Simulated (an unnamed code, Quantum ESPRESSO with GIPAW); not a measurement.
# Geometry and NMR shieldings of TlF

Shieldings are sensitive to bond lengths. How much do they change when the atoms of TlF are relaxed?

Method: DFT, PBEsol, plane-wave PAW (pslibrary 1.0.0 recipes), relaxation, in Quantum ESPRESSO with GIPAW 8.0dev (patched build).

**1. The structure**

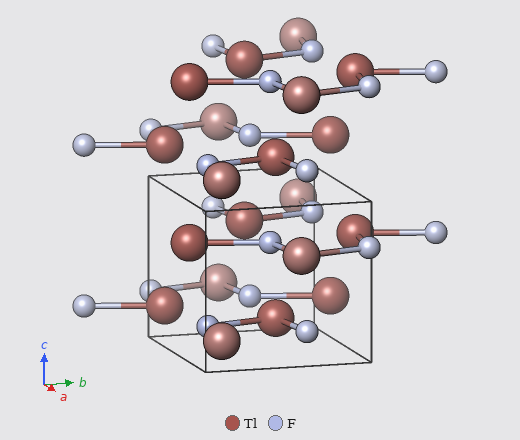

The starting structure, seen slightly off an axis (thallium brown, fluorine light blue). 1×1×2 cells are drawn. Some periodic images of atoms are drawn too.

As a file:

```cif
data_structure
_symmetry_space_group_name_H-M 'Pbcm'
_symmetry_Int_Tables_number 57
_cell_length_a 6.0956
_cell_length_b 5.4886
_cell_length_c 5.1830
_cell_angle_alpha 90.000
_cell_angle_beta 90.000
_cell_angle_gamma 90.000
_cell_volume 173.40
loop_
_atom_site_label
_atom_site_type_symbol
_atom_site_symmetry_multiplicity
_atom_site_Wyckoff_symbol
_atom_site_fract_x
_atom_site_fract_y
_atom_site_fract_z
_atom_site_occupancy
Tl1 Tl 4 d 0.74500 0.50960 0.25000 1
F1 F 4 d 0.14070 0.56280 0.25000 1
```

**2. A first single point**

A self-consistent run at fixed geometry supplies the density and the potential.

input.yaml reads:

```yaml
crystal:
  lattice:
    - [6.09556, 0.0, 0.0]
    - [0.0, 5.4886, 0.0]
    - [0.0, 0.0, 5.183]
  atoms:
    - { symbol: Tl, position: [0.745, 0.5096, 0.25] }
    - { symbol: Tl, position: [0.255, 0.4904, 0.75] }
    - { symbol: Tl, position: [0.745, 0.9904, 0.75] }
    - { symbol: Tl, position: [0.255, 0.0096, 0.25] }
    - { symbol: F, position: [0.1407, 0.5628, 0.25] }
    - { symbol: F, position: [0.8593, 0.4372, 0.75] }
    - { symbol: F, position: [0.1407, 0.9372, 0.75] }
    - { symbol: F, position: [0.8593, 0.0628, 0.25] }
kpoints:
  mp_grid: { grid: [3, 3, 4] }
scf:
  occupations: { method: fermi_dirac, width: 0.02 }
hamiltonian:
  xc: pbesol
output:
  forces: true
  stress: true
  efg: {}
```

Started as:

```
$ dft run input.yaml --threads 4 --pin off --max-ram 8192MiB --backend cpu --events-out ev --progress --plain --runs-dir out
```

Numbers of over 12 decimals in the logs are rounded to 6 here.

Output:

```text
Tl: output.efg is read without spin–orbit coupling, which moves field gradients at and beside such atoms by some per cent and up to a factor of two; PAW files take it under magnetization.noncollinear and magnetization.spin_orbit
Engine: dft, aarch64-unknown-linux-gnu
Pseudopotentials: kind: paw
Pseudopotential: Tl, paw, valence charge 13, recommended cutoff 420 eV (normal), Tl.paw
Pseudopotential: F, paw, valence charge 7, recommended cutoff 420 eV (normal), F.paw
Functional definition: PBEsol
  exchange = pbesol_x
  correlation = pbesol_c
Crystal: 8 atoms, lattice volume = 173.403 Å³
Basis set: ecut = 420 eV, 3395 PW (Γ), exchange–correlation on 90×80×72 points (8 copies of the dense FFT grid, shifted against one another)
Bands: 48, of which v1, the nominal top of the filled ones, is band 40 counted from 1 (39 counted from 0)
Symmetry: 8 space group operations
Space group: Pbcm (ITA 57), of the structure as read, at distance tolerance 5.6e-5 Å
k-points: 12 of 36
Non-local potential: Tl, projectors of the file, l = 0: 2, l = 1: 2, l = 2: 2, l = 3: 1
Non-local potential: F, projectors of the file, l = 0: 2, l = 1: 2, l = 2: 1
PAW form: soft (Blöchl's): semilocal exchange-correlation on the pseudo side does not see the compensation charge
PAW frozen core: Tl, regenerated for the run's functional, and the local potential with it (the file was generated under x = pbe(κ = 0.804, μ = 0.219515), c = pbe(β = 0.066725))
PAW frozen core: F, regenerated for the run's functional, and the local potential with it (the file was generated under x = pbe(κ = 0.804, μ = 0.219515), c = pbe(β = 0.066725))
PAW one-centre angular grid: Tl, 590 points (default); XC on 64 Gauss nodes
PAW one-centre angular grid: F, 110 points (default); XC on 64 Gauss nodes
Initial density: superposition of atomic densities (neutral atoms: chi_scale 0, normalization atom), corrected by the library's trained network
Initial wavefunctions: pseudopotential atomic-orbital guess
Functional: x = pbesol(κ = 0.804, μ = 0.123457), c = pbesol(β = 0.046)
SCF iter   1: F=—  HF=-48386.572755 eV  |F-HF|=—  |Δ(HF+E_count)|=         —  Δρ=1.27e-2  dr2=2.03e-1  ethr=1.77e-3  ⟨swp⟩=6.3  Hψ=2033  notcnv=0
preconditioner: auto → Resta (q_TF=auto, 2.398 Å⁻¹)  ε∞=4.8  [insulator: Δε(μ)=3.143 eV  Ē_g=12.978 eV  σ=0.020 eV  W_gap=1.00  n_scr=38 (ndim 8)  ℏωp=25.2 eV  f_vac=0.017  D(μ)=0.00/eV (n_scr^D=0)  ε∞_Penn≈4.8]
SCF iter   2: F=—  HF=-48386.530464 eV  |F-HF|=—  |Δ(HF+E_count)|=   4.23e-2  Δρ=4.21e-3  dr2=1.76e-2  ethr=2.54e-4  ⟨swp⟩=2.1  Hψ=1213  notcnv=0  defer=36
SCF iter   3: F=—  HF=-48386.526875 eV  |F-HF|=—  |Δ(HF+E_count)|=   3.59e-3  Δρ=9.57e-4  dr2=1.73e-3  ethr=2.20e-5  ⟨swp⟩=2.1  Hψ=1075  notcnv=0  defer=24
automatic band count: iteration 3 solves 47 bands in place of 48: the levels show a gap, and the empty bands left out lie too high to hold charge; the band table lists the bands solved (type scf.n_extra_bands for more)
SCF iter   4: F=—  HF=-48386.527047 eV  |F-HF|=—  |Δ(HF+E_count)|=   1.72e-4  Δρ=2.44e-4  dr2=1.03e-4  ethr=2.16e-6  ⟨swp⟩=2.2  Hψ=926  notcnv=0  defer=24
SCF iter   5: F=—  HF=-48386.527125 eV  |F-HF|=—  |Δ(HF+E_count)|=   7.82e-5  Δρ=4.74e-5  dr2=3.95e-6  ethr=1.28e-7  ⟨swp⟩=2.0  Hψ=732  notcnv=0  defer=24
SCF iter   6: F=—  HF=-48386.527121 eV  |F-HF|=—  |Δ(HF+E_count)|=   3.67e-6  Δρ=1.21e-5  dr2=3.95e-7  ethr=4.93e-9  ⟨swp⟩=2.0  Hψ=964  notcnv=0  defer=24
SCF iter   7: F=-48386.527122 eV  HF=-48386.527122 eV  |F-HF|=9.67e-9  |Δ(HF+E_count)|=   3.46e-7  Δρ=2.70e-6  dr2=1.71e-8  ethr=1.25e-10  ⟨swp⟩=4.0  Hψ=1996  notcnv=0
SCF 1 converged in 7 iterations: F = -48386.527122 eV  dr2 = 1.71e-8
[...]
SCF converged after 7 iterations
Free energy (F): -48386.527122 eV
Harris-Foulkes:  -48386.527122 eV  (|F-HF|=9.67e-9)
Internal energy: -48386.527122 eV  (E = F + TS)
E sigma→0 (E₀):  -48386.527122 eV
Fermi energy:    6.324645 eV
--- Per-component energies (eV) ---
  E_band       = -211.238702
  E_kinetic    = 2150.251359
  E_local      = -6490.057435  (includes V_loc(G=0)·N_el)
  E_nonlocal   = 1575.113101
  E_hartree    = 2437.044819
  E_xc         = -1229.154252
  E_vxc        = -972.596348  (∫ρ·V_xc dr)
  E_paw        = -40838.253714  (= ΣΔE_a)
  E_vpaw       = -1348.045568  (= ΣTr[D̂ρ^β])
  E_aug_tail   = 0.008183  (compensation charges beyond the density's cutoff)
  E_ewald      = -5991.802013
  E_core_change = 0.322831  (= ΣΔE_core)
  E_smearing   = -0.000000  (= −TS)
  E_closure    = 0.000000  (closes the sum)
  Σ components = -48386.527122   (vs F -48386.527122, Δ=0.00e0)
--- Forces (eV/Å), atoms counted from 1 ---
  atom   1  Tl     0.06358621    -0.05243238     0.00000000
  atom   2  Tl    -0.06358621     0.05243238     0.00000000
  atom   3  Tl     0.06358621     0.05243238     0.00000000
  atom   4  Tl    -0.06358621    -0.05243238     0.00000000
  atom   5  F      0.04905674     0.03090104     0.00000000
  atom   6  F     -0.04905674    -0.03090104     0.00000000
  atom   7  F      0.04905674    -0.03090104     0.00000000
  atom   8  F     -0.04905674     0.03090104     0.00000000
  max |Σ_I F_I| component: 1.39e-17 eV/Å
--- Stress (GPa, compression-positive) ---
       -0.457842       0.000000       0.000000
        0.000000      -0.945180       0.000000
        0.000000       0.000000      -1.220416
  P = ⅓ Tr σ = -0.8745 GPa (-8.745 kbar)
--- PAW observables at the nuclei: V_zz in 10²¹ V/m², potentials from the cell's mean, atoms counted from 1 ---
  atom   1  Tl V_zz =   -13.932461   η = 0.0129   by run symmetry: allowed
            electrostatic potential = -17131.101848 V   contact ρ = none
  atom   2  Tl V_zz =   -13.932461   η = 0.0129   by run symmetry: allowed
            electrostatic potential = -17131.101848 V   contact ρ = none
  atom   3  Tl V_zz =   -13.932461   η = 0.0129   by run symmetry: allowed
            electrostatic potential = -17131.101848 V   contact ρ = none
  atom   4  Tl V_zz =   -13.932461   η = 0.0129   by run symmetry: allowed
            electrostatic potential = -17131.101848 V   contact ρ = none
  atom   5  F  V_zz =    +1.671810   η = 0.3722   by run symmetry: allowed
            electrostatic potential = -740.507831 V   contact ρ = none
  atom   6  F  V_zz =    +1.671810   η = 0.3722   by run symmetry: allowed
            electrostatic potential = -740.507831 V   contact ρ = none
  atom   7  F  V_zz =    +1.671810   η = 0.3722   by run symmetry: allowed
            electrostatic potential = -740.507831 V   contact ρ = none
  atom   8  F  V_zz =    +1.671810   η = 0.3722   by run symmetry: allowed
            electrostatic potential = -740.507831 V   contact ρ = none
```

Elapsed: 2.9 s, on 4 threads of Arm Neoverse V1, shared host; peak memory 0.56 GiB; 7.6 s of CPU time.

| Property | Result |
| --- | --- |
| free energy | -48386.5271 eV |
| Fermi energy | 6.325 eV |
| gap by band count | 3.235 eV |
| electrons | 80 |
| symmetry operations | 8 |
| pressure | -0.8745 GPa |

The run ends at a pressure of -0.87 GPa, with forces up to 0.082 eV/Å.

(Continued in part 2 of 2.)

[Banner, clock, file and message-heading lines were taken out of the pw.x and gipaw.x logs.]

[Logs are printed without paths, hosts, clocks, repeated set-up lines and the standing remarks that a program may print on its own settings, such as how far it seeks lower states.]

[Hosts, paths, dates, database ids (printed as entryN), source tags and the programs' standing remarks are cut or masked in the printed files.]
